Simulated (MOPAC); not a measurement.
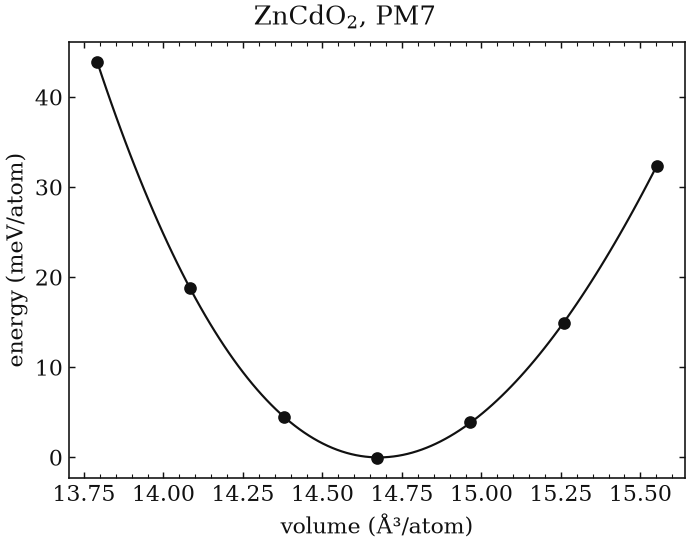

The picture above shows the energy against volume for ZnCdO₂, space group P3m1 (No. 156).

Cell as given: a = 3.446 Å, b = 3.446 Å, c = 5.705 Å, α = 90.00°, β = 90.00°, γ = 120.00°; 4 atoms.

Method: tight-binding or semiempirical theory, no spin polarisation; energies at scaled volumes of the given cell, shape and fractions fixed, counted from the fit's minimum, third-order Birch-Murnaghan fit (MOPAC 23.2.5). Level: PM7.

| setting | value |
| --- | --- |
| k mesh | 1×1×1 |
| occupations | none |
| potentials | the method's own minimal valence basis |
| program settings | supercell 3,3,2 |

Give the values behind the plot as a table.

```tsv
volume (Å³/atom)	energy (meV/atom)
13.79	43.94
14.09	18.80
14.38	4.50
14.67	-0.10
14.97	3.96
15.26	14.93
15.55	32.39
```

Keep in mind: gamma point supercell; shape and atomic fractions are frozen while scaling, which makes layered, chain and framework solids too stiff.

Cost: 8 timed runs behind this took 5.2 to 37 s of wall time each (median 5.3 s), on one thread of Arm Neoverse V2. Launch command: `mopac ZnCdO2.mop`. The hosts were shared with other jobs.
